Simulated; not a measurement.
**C₄H₁₂OSiZn: single points with varied inputs**

Aim: run C₄H₁₂OSiZn under a spread of inputs, and see what each costs and gives.

The runs use an electronic-structure code, Gaussian basis; the settings change from run to run.

1 further run of the same task is left out (it didn't finish).

**1. The relaxed structure**

The structure was relaxed beforehand with PBE0-D4 in a triple-zeta def2 set.

SMILES `[CH3][Zn][O][Si](C)(C)C`, 19 atoms, charge 0, spin multiplicity 1.

Atoms are counted from 1 here; the program's logs count them from 0.

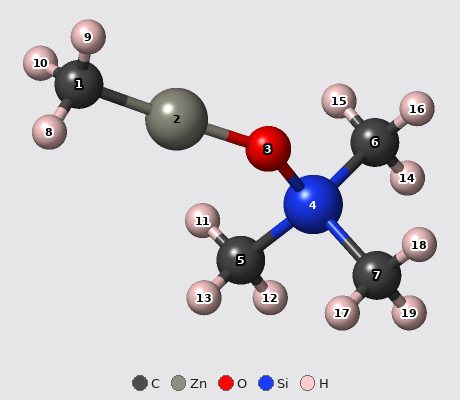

The geometry (carbon dark grey, zinc grey, oxygen red, silicon blue, hydrogen pink); atoms are numbered from 1 in the order of the file.

Coordinates:

```
C     3.86017    0.03959    1.55444
Zn    1.97810    0.06989    1.18873
O     0.23382    0.10594    0.91502
Si   -0.94984    0.01337   -0.19950
C    -0.22699   -0.27383   -1.90820
C    -2.09226   -1.40571    0.22955
C    -1.92066    1.61369   -0.20622
H     4.35126    0.90762    1.11057
H     4.04151    0.05480    2.63090
H     4.31647   -0.86206    1.14151
H     0.34523   -1.20576   -1.94446
H    -1.01294   -0.34112   -2.66608
H     0.44037    0.54323   -2.19857
H    -2.92004   -1.48058   -0.48153
H    -1.55572   -2.35844    0.22120
H    -2.51773   -1.27113    1.22758
H    -1.28060    2.46057   -0.46848
H    -2.34757    1.81124    0.78066
H    -2.74258    1.57869   -0.92712
```

**2. B3LYP5/x2c-TZVPPall**

Options: density fitting with def2-universal-jkfit.

Input file in.yaml:

```yaml
crystal:
  periodic: [false, false, false]
  atoms:
    - {symbol: C, position_ang: [3.860170, 0.039587, 1.554443]}
    - {symbol: Zn, position_ang: [1.978104, 0.069888, 1.188727]}
    - {symbol: O, position_ang: [0.233819, 0.105943, 0.915021]}
    - {symbol: Si, position_ang: [-0.949839, 0.013371, -0.199503]}
    - {symbol: C, position_ang: [-0.226992, -0.273833, -1.908198]}
    - {symbol: C, position_ang: [-2.092258, -1.405712, 0.229546]}
    - {symbol: C, position_ang: [-1.920664, 1.613685, -0.206219]}
    - {symbol: H, position_ang: [4.351265, 0.907621, 1.110565]}
    - {symbol: H, position_ang: [4.041509, 0.054797, 2.630901]}
    - {symbol: H, position_ang: [4.316473, -0.862057, 1.141506]}
    - {symbol: H, position_ang: [0.345229, -1.205761, -1.944456]}
    - {symbol: H, position_ang: [-1.012940, -0.341118, -2.666079]}
    - {symbol: H, position_ang: [0.440369, 0.543234, -2.198569]}
    - {symbol: H, position_ang: [-2.920040, -1.480583, -0.481528]}
    - {symbol: H, position_ang: [-1.555720, -2.358436, 0.221197]}
    - {symbol: H, position_ang: [-2.517729, -1.271127, 1.227580]}
    - {symbol: H, position_ang: [-1.280599, 2.460570, -0.468479]}
    - {symbol: H, position_ang: [-2.347571, 1.811242, 0.780662]}
    - {symbol: H, position_ang: [-2.742577, 1.578689, -0.927117]}
basis:
  gaussian: {orbitals: x2c-TZVPPall, fitting: {mean_field: def2-universal-jkfit}}
hamiltonian: {xc: {name: B3LYP5}}
```

On the command line:

```sh
$ dft run in.yaml --threads 2 --pin off --events-out ev --progress --plain --max-ram 32768MiB --backend cuda --devices 0, --max-vram 18GiB
```

Log:

```text
Functional definition: B3LYP5
  name "B3LYP5"
  cite "Stephens, Devlin, Chabalowski & Frisch, J. Phys. Chem. 98, 11623 (1994) doi:10.1021/j100096a001"
  cite "Becke, Phys. Rev. A 38, 3098 (1988) doi:10.1103/PhysRevA.38.3098"
  cite "Lee, Yang & Parr, Phys. Rev. B 37, 785 (1988) doi:10.1103/PhysRevB.37.785"
  cite "Vosko, Wilk & Nusair, Can. J. Phys. 58, 1200 (1980) doi:10.1139/p80-159"
  parameter a0 = 0.2
  parameter ax = 0.72
  parameter ac = 0.81
  exchange = (1 - a0 - ax)*slater_x + ax*b88_x + a0*exact_x
  correlation = (1 - ac)*vwn5_c + ac*lyp_c
985 factors; integrals over basis functions are off by at most 9.6e-1 eV
mean field evaluation 1: about -63126.9427 eV, gradient 1.2e2 eV
mean field evaluation 2: about -63070.9620 eV, gradient 2.1e2 eV
mean field evaluation 4: about -63156.5624 eV, gradient 1.2e1 eV
mean field evaluation 8: about -63156.8672 eV, gradient 1.3e-1 eV
mean field evaluation 16: about -63156.8651 eV, gradient 7.3e-5 eV
mean field -63156.86513177 eV, -2320.9719843320 hartree, gradient 7.3e-5 eV, S^2 0.000000; 0 other end points of the search recorded, 0 dependent functions left out
reference -63156.86551971 eV, -2320.9719985882 hartree; 44, 44 occupied and 385, 385 virtual orbitals, 985 factors
Total energy: -63156.86551971 eV, -2320.9719985882 hartree
Relativity: scalar
```

Wall time 11 s (1 × H100 (card shared with other runs) with 2 threads, shared host); peak host memory 0.83 GiB.

**3. LC-wPBE/aug-cc-pVTZ**

Options: high accuracy.

Edit in.yaml of step 2 so:

```diff
@@ -23,3 +23,5 @@
 basis:
-  gaussian: {orbitals: x2c-TZVPPall, fitting: {mean_field: def2-universal-jkfit}}
-hamiltonian: {xc: {name: B3LYP5}}
+  gaussian: {orbitals: aug-cc-pVTZ}
+hamiltonian: {xc: {name: LC-wPBE}}
+accuracy: high
+output: {forces: true}
```

The command is unchanged.

Log, shortened:

```text
Functional definition: LC-wPBE
  name "LC-wPBE"
  cite "Vydrov & Scuseria, J. Chem. Phys. 125, 234109 (2006) doi:10.1063/1.2409292"
  cite "Heyd & Scuseria, J. Chem. Phys. 120, 7274 (2004) doi:10.1063/1.1668634"
  cite "Ernzerhof & Perdew, J. Chem. Phys. 109, 3313 (1998) doi:10.1063/1.476928"
  cite "Perdew, Burke & Ernzerhof, Phys. Rev. Lett. 77, 3865 (1996) doi:10.1103/PhysRevLett.77.3865"
  parent pbe
[...]
9839 factors; integrals over basis functions are off by at most 2.2e-8 eV
1884 factors; integrals over basis functions are off by at most 2.5e-9 eV
[...]
mean field -62683.22846564 eV, -2303.5661578938 hartree, gradient 6.6e-9 eV, S^2 0.000000; 0 other end points of the search recorded, 0 dependent functions left out
[...]
reference -62683.22846564 eV, -2303.5661578938 hartree; 44, 44 occupied and 605, 605 virtual orbitals, 9839 factors
[...]
Atom 9 at     4.316473    -0.862057     1.141506 Å, force     0.003964     0.065469     0.037949 eV/Å
Atom 10 at     0.345229    -1.205761    -1.944456 Å, force    -0.050287     0.076246     0.007381 eV/Å
Atom 11 at    -1.012940    -0.341118    -2.666079 Å, force     0.059326     0.007569     0.072685 eV/Å
Atom 12 at     0.440369     0.543234    -2.198569 Å, force    -0.057738    -0.065335     0.027958 eV/Å
Atom 13 at    -2.920040    -1.480583    -0.481528 Å, force     0.069885     0.010175     0.055501 eV/Å
Atom 14 at    -1.555720    -2.358436     0.221197 Å, force    -0.039856     0.080536    -0.000345 eV/Å
Atom 15 at    -2.517729    -1.271127     1.227580 Å, force     0.038420    -0.004947    -0.080736 eV/Å
Atom 16 at    -1.280599     2.460570    -0.468479 Å, force    -0.048695    -0.072643     0.020659 eV/Å
Atom 17 at    -2.347571     1.811242     0.780662 Å, force     0.038112    -0.022168    -0.077777 eV/Å
Atom 18 at    -2.742577     1.578689    -0.927117 Å, force     0.068583    -0.002253     0.057805 eV/Å
Dipole moment:     0.294577    -0.012139    -0.000423 e Å
```

Run time: 62 s. Hardware: 1 × H100 (card shared with other runs) with 2 threads, shared host; peak host memory 17 GiB.

Largest force 0.572 eV/Å, dipole 1.42 D.

**4. B97/STO-3G**

Set apart from the defaults: charge +1, multiplicity 2, atoms shaken by 0.08 Å, relativity set to scalar.

Input file in.yaml:

```yaml
crystal:
  periodic: [false, false, false]
  atoms:
    - {symbol: C, position_ang: [3.794159, 0.068065, 1.634239]}
    - {symbol: Zn, position_ang: [2.016623, 0.006619, 1.199945]}
    - {symbol: O, position_ang: [0.280248, 0.057237, 0.922023]}
    - {symbol: Si, position_ang: [-0.978828, -0.195688, -0.243652]}
    - {symbol: C, position_ang: [-0.376126, -0.298269, -1.930111]}
    - {symbol: C, position_ang: [-2.226206, -1.399589, 0.165394]}
    - {symbol: C, position_ang: [-1.789608, 1.490986, -0.059601]}
    - {symbol: H, position_ang: [4.385654, 0.991207, 1.161045]}
    - {symbol: H, position_ang: [4.210686, 0.133109, 2.572821]}
    - {symbol: H, position_ang: [4.278041, -0.876016, 1.149004]}
    - {symbol: H, position_ang: [0.295544, -1.166490, -1.953549]}
    - {symbol: H, position_ang: [-1.058965, -0.435618, -2.642378]}
    - {symbol: H, position_ang: [0.446462, 0.548132, -2.192612]}
    - {symbol: H, position_ang: [-2.988742, -1.383351, -0.504009]}
    - {symbol: H, position_ang: [-1.533220, -2.300983, 0.148268]}
    - {symbol: H, position_ang: [-2.561300, -1.268387, 1.144634]}
    - {symbol: H, position_ang: [-1.350069, 2.469905, -0.497974]}
    - {symbol: H, position_ang: [-2.401994, 1.924822, 0.675098]}
    - {symbol: H, position_ang: [-2.662212, 1.554380, -0.968315]}
basis:
  gaussian: {orbitals: STO-3G}
total_charge: 1
magnetization: {spin_polarized: true, initial_magnetization: 1}
hamiltonian: {xc: {name: B97}, pseudopotentials: {relativity: scalar}}
output: {forces: true}
```

On the command line:

```sh
$ dft run in.yaml --threads 2 --pin off --events-out ev --progress --plain --max-ram 32768MiB --backend cpu
```

Log, shortened:

```text
Functional definition: B97
  name "B97"
  cite "Becke, J. Chem. Phys. 107, 8554 (1997) doi:10.1063/1.475007"
[...]
      + integral(e_c_pw_opposite_spin*poly(b97_u_opposite, cos0, cos1, cos2))
781 factors; integrals over basis functions are off by at most 6.7e-4 eV
[...]
mean field -62311.51661053 eV, -2289.9059991742 hartree, gradient 2.7e-10 eV, S^2 0.777053; 6 other end points of the search recorded, 0 dependent functions left out
[...]
reference -62311.51663371 eV, -2289.9060000259 hartree; 44, 43 occupied and 20, 21 virtual orbitals, 781 factors
Total energy: -62311.51663371 eV, -2289.9060000259 hartree
Relativity: scalar
Atom 0 at     3.794159     0.068065     1.634239 Å, force    -0.874483     0.409523    -6.031409 eV/Å
Atom 1 at     2.016623     0.006619     1.199945 Å, force    -4.787888     0.516499    -0.185062 eV/Å
[...]
Atom 9 at     4.278041    -0.876016     1.149004 Å, force    -0.783640     1.584661     0.731467 eV/Å
Atom 10 at     0.295544    -1.166490    -1.953549 Å, force    -0.180827    -0.597107    -0.385243 eV/Å
Atom 11 at    -1.058965    -0.435618    -2.642378 Å, force    -3.784274    -0.242772    -3.801201 eV/Å
Atom 12 at     0.446462     0.548132    -2.192612 Å, force    -2.985123    -1.762155     0.500851 eV/Å
Atom 13 at    -2.988742    -1.383351    -0.504009 Å, force    -2.901838    -0.472539    -2.794087 eV/Å
Atom 14 at    -1.533220    -2.300983     0.148268 Å, force    -2.202874    -0.125400    -0.103949 eV/Å
Atom 15 at    -2.561300    -1.268387     1.144634 Å, force    -1.046154     0.159659     2.236339 eV/Å
Atom 16 at    -1.350069     2.469905    -0.497974 Å, force     1.050635    -2.031344     1.099566 eV/Å
Atom 17 at    -2.401994     1.924822     0.675098 Å, force    -0.794173    -0.407834     2.870736 eV/Å
Atom 18 at    -2.662212     1.554380    -0.968315 Å, force     2.376575    -1.327802     2.637600 eV/Å
Dipole moment:     0.909668    -0.193541     0.250331 e Å
```

It took 2.8 min on 2 threads, shared host.

Largest force 8.970 eV/Å, ⟨S²⟩ 0.777.

**5. PBEsol/pcseg-2**

Options: multiplicity 3, restricted open-shell orbitals, D4 dispersion.

Input file in.yaml:

```yaml
crystal:
  periodic: [false, false, false]
  atoms:
    - {symbol: C, position_ang: [3.860170, 0.039587, 1.554443]}
    - {symbol: Zn, position_ang: [1.978104, 0.069888, 1.188727]}
    - {symbol: O, position_ang: [0.233819, 0.105943, 0.915021]}
    - {symbol: Si, position_ang: [-0.949839, 0.013371, -0.199503]}
    - {symbol: C, position_ang: [-0.226992, -0.273833, -1.908198]}
    - {symbol: C, position_ang: [-2.092258, -1.405712, 0.229546]}
    - {symbol: C, position_ang: [-1.920664, 1.613685, -0.206219]}
    - {symbol: H, position_ang: [4.351265, 0.907621, 1.110565]}
    - {symbol: H, position_ang: [4.041509, 0.054797, 2.630901]}
    - {symbol: H, position_ang: [4.316473, -0.862057, 1.141506]}
    - {symbol: H, position_ang: [0.345229, -1.205761, -1.944456]}
    - {symbol: H, position_ang: [-1.012940, -0.341118, -2.666079]}
    - {symbol: H, position_ang: [0.440369, 0.543234, -2.198569]}
    - {symbol: H, position_ang: [-2.920040, -1.480583, -0.481528]}
    - {symbol: H, position_ang: [-1.555720, -2.358436, 0.221197]}
    - {symbol: H, position_ang: [-2.517729, -1.271127, 1.227580]}
    - {symbol: H, position_ang: [-1.280599, 2.460570, -0.468479]}
    - {symbol: H, position_ang: [-2.347571, 1.811242, 0.780662]}
    - {symbol: H, position_ang: [-2.742577, 1.578689, -0.927117]}
basis:
  gaussian: {orbitals: pcseg-2}
magnetization: {spin_polarized: false, initial_magnetization: 2}
hamiltonian: {xc: {name: PBEsol}, dispersion: d4}
output: {forces: true}
```

On the command line:

```sh
$ dft run in.yaml --threads 2 --pin off --events-out ev --progress --plain --max-ram 32768MiB --backend cuda --devices 0, --max-vram 18GiB
```

Log, shortened:

```text
Functional definition: PBEsol
  name "PBEsol"
  cite "Perdew et al., Phys. Rev. Lett. 100, 136406 (2008) doi:10.1103/PhysRevLett.100.136406"
  cite "Perdew, Burke & Ernzerhof, Phys. Rev. Lett. 77, 3865 (1996) doi:10.1103/PhysRevLett.77.3865"
  parent pbesol
[...]
2129 factors; their error is unknown
[...]
mean field -62592.12212221 eV, -2300.2180615272 hartree, gradient 2.4e-6 eV, S^2 2.000000; 10 other end points of the search recorded, 0 dependent functions left out
[...]
reference -62592.12220466 eV, -2300.2180645570 hartree; 45, 43 occupied and 363, 365 virtual orbitals, 2129 factors
Total energy: -62592.27981493 eV, -2300.2238566277 hartree
Atom 0 at     3.860170     0.039587     1.554443 Å, force     2.201476    -0.071104     0.285530 eV/Å
Atom 1 at     1.978104     0.069888     1.188727 Å, force     0.841102     0.014804     0.102902 eV/Å
[...]
Atom 9 at     4.316473    -0.862057     1.141506 Å, force    -0.110847    -0.454556    -0.304384 eV/Å
Atom 10 at     0.345229    -1.205761    -1.944456 Å, force     0.142195    -0.194376     0.263008 eV/Å
Atom 11 at    -1.012940    -0.341118    -2.666079 Å, force    -0.587370     0.021503    -0.067489 eV/Å
Atom 12 at     0.440369     0.543234    -2.198569 Å, force     0.167994     0.242494     0.195654 eV/Å
Atom 13 at    -2.920040    -1.480583    -0.481528 Å, force    -0.262296     0.028919    -0.300500 eV/Å
Atom 14 at    -1.555720    -2.358436     0.221197 Å, force     0.157590    -0.225912     0.010765 eV/Å
Atom 15 at    -2.517729    -1.271127     1.227580 Å, force    -0.016242     0.142604     0.273005 eV/Å
Atom 16 at    -1.280599     2.460570    -0.468479 Å, force     0.185709     0.196978    -0.049161 eV/Å
Atom 17 at    -2.347571     1.811242     0.780662 Å, force    -0.023319    -0.067827     0.304859 eV/Å
Atom 18 at    -2.742577     1.578689    -0.927117 Å, force    -0.263285    -0.098089    -0.289792 eV/Å
Dipole moment:    -0.366102    -0.012081    -0.253797 e Å
```

Wall time 42 s (1 × H100 (card shared with other runs) with 2 threads, shared host); peak host memory 1.2 GiB.

Largest force 2.221 eV/Å, dipole 2.14 D.

**6. B2PLYP/ANO-RCC-VTZP**

Options: the search for lower states set to full.

Edit in.yaml of step 5 so:

```diff
@@ -23,5 +23,5 @@
 basis:
-  gaussian: {orbitals: pcseg-2}
-magnetization: {spin_polarized: false, initial_magnetization: 2}
-hamiltonian: {xc: {name: PBEsol}, dispersion: d4}
+  gaussian: {orbitals: ANO-RCC-VTZP}
+hamiltonian: {xc: {name: B2PLYP}}
+scf: {lower_state_search: full}
 output: {forces: true}
```

Launched as before.

Log, shortened:

```text
Functional definition: B2PLYP
  name "B2PLYP"
  cite "Grimme, J. Chem. Phys. 124, 034108 (2006) doi:10.1063/1.2148954"
  cite "Becke, Phys. Rev. A 38, 3098 (1988) doi:10.1103/PhysRevA.38.3098"
  cite "Lee, Yang & Parr, Phys. Rev. B 37, 785 (1988) doi:10.1103/PhysRevB.37.785"
[...]
2389 factors; integrals over basis functions are off by at most 1.3e-3 eV
[...]
mean field -63133.39719923 eV, -2320.1095537181 hartree, gradient 6.0e-6 eV, S^2 0.000000; 2 other end points of the search recorded, 0 dependent functions left out
15 core orbitals not correlated, not the lowest: weight in the atoms' cores, before any rotation towards them, 1.000 or more for the frozen orbitals, at most 0.000 for the correlated occupied ones
reference -63133.39747470 eV, -2320.1095638414 hartree; 29, 29 occupied and 367, 367 virtual orbitals, 2389 factors
[...]
Atom 9 at     4.316473    -0.862057     1.141506 Å, force    -0.058551     0.087478     0.039850 eV/Å
Atom 10 at     0.345229    -1.205761    -1.944456 Å, force    -0.047394     0.088892    -0.005998 eV/Å
Atom 11 at    -1.012940    -0.341118    -2.666079 Å, force     0.077830     0.004200     0.056264 eV/Å
Atom 12 at     0.440369     0.543234    -2.198569 Å, force    -0.056184    -0.081440     0.018965 eV/Å
Atom 13 at    -2.920040    -1.480583    -0.481528 Å, force     0.068626    -0.002781     0.068552 eV/Å
Atom 14 at    -1.555720    -2.358436     0.221197 Å, force    -0.058540     0.081524     0.006021 eV/Å
Atom 15 at    -2.517729    -1.271127     1.227580 Å, force     0.031901    -0.025254    -0.091809 eV/Å
Atom 16 at    -1.280599     2.460570    -0.468479 Å, force    -0.067103    -0.069758     0.026721 eV/Å
Atom 17 at    -2.347571     1.811242     0.780662 Å, force     0.033843    -0.005133    -0.094151 eV/Å
Atom 18 at    -2.742577     1.578689    -0.927117 Å, force     0.068658     0.014118     0.066740 eV/Å
Dipole moment:     0.342008    -0.011984     0.016196 e Å
```

Wall time 30 s (1 × H100 (card shared with other runs) with 2 threads, shared host); peak host memory 3.6 GiB.

Largest force 0.604 eV/Å, dipole 1.65 D.

**7. revPBE0/cc-pVDZ**

Set apart from the defaults: charge +1, multiplicity 2, atoms shaken by 0.08 Å, a grid of angular degree 23.

Input file in.yaml:

```yaml
crystal:
  periodic: [false, false, false]
  atoms:
    - {symbol: C, position_ang: [3.962359, 0.128756, 1.487507]}
    - {symbol: Zn, position_ang: [1.989860, 0.026577, 1.089598]}
    - {symbol: O, position_ang: [0.154922, 0.026891, 0.868644]}
    - {symbol: Si, position_ang: [-0.933573, 0.028863, -0.259488]}
    - {symbol: C, position_ang: [-0.171276, -0.370089, -2.078968]}
    - {symbol: C, position_ang: [-2.098055, -1.493935, 0.131711]}
    - {symbol: C, position_ang: [-1.800156, 1.545372, -0.195483]}
    - {symbol: H, position_ang: [4.497689, 0.910547, 1.110308]}
    - {symbol: H, position_ang: [4.042432, 0.082769, 2.484880]}
    - {symbol: H, position_ang: [4.443876, -0.658952, 1.190861]}
    - {symbol: H, position_ang: [0.375469, -1.276004, -1.870133]}
    - {symbol: H, position_ang: [-1.089430, -0.334512, -2.617585]}
    - {symbol: H, position_ang: [0.482607, 0.510810, -2.222912]}
    - {symbol: H, position_ang: [-2.863839, -1.464685, -0.511405]}
    - {symbol: H, position_ang: [-1.537715, -2.254649, 0.367501]}
    - {symbol: H, position_ang: [-2.571619, -1.351335, 1.248327]}
    - {symbol: H, position_ang: [-1.401362, 2.430234, -0.336102]}
    - {symbol: H, position_ang: [-2.362802, 1.895849, 0.752011]}
    - {symbol: H, position_ang: [-2.819513, 1.592880, -0.978843]}
basis:
  gaussian: {orbitals: cc-pVDZ, final_grid: {core_spheres: 8, valence_spheres: 7, degree: 23}}
total_charge: 1
magnetization: {spin_polarized: true, initial_magnetization: 1}
hamiltonian: {xc: {name: revPBE0}}
```

On the command line:

```sh
$ dft run in.yaml --threads 2 --pin off --events-out ev --progress --plain --max-ram 32768MiB --backend cpu
```

Log, shortened:

```text
Functional definition: revPBE0
  name "revPBE0"
  cite "Zhang & Yang, Phys. Rev. Lett. 80, 890 (1998) doi:10.1103/PhysRevLett.80.890"
  cite "Adamo & Barone, J. Chem. Phys. 110, 6158 (1999) doi:10.1063/1.478522"
  cite "Perdew, Burke & Ernzerhof, Phys. Rev. Lett. 77, 3865 (1996) doi:10.1103/PhysRevLett.77.3865"
[...]
1829 factors; integrals over basis functions are off by at most 1.3e-3 eV
[...]
mean field -62672.30971083 eV, -2303.1649010557 hartree, gradient 2.6e-5 eV, S^2 0.760140; 3 other end points of the search recorded, 0 dependent functions left out
reference -62672.30977003 eV, -2303.1649032313 hartree; 44, 43 occupied and 147, 148 virtual orbitals, 1829 factors
Total energy: -62672.30977003 eV, -2303.1649032313 hartree
```

It took 28 s on 2 threads, shared host; peak memory 0.91 GiB.

⟨S²⟩ 0.760.

[end of part 1 of 2]

Hardware used for the timed runs behind this: 2 threads (processor not recorded), plus one NVIDIA H100 GPU for 4 of the runs. Some GPUs were shared, and the program was a development build.
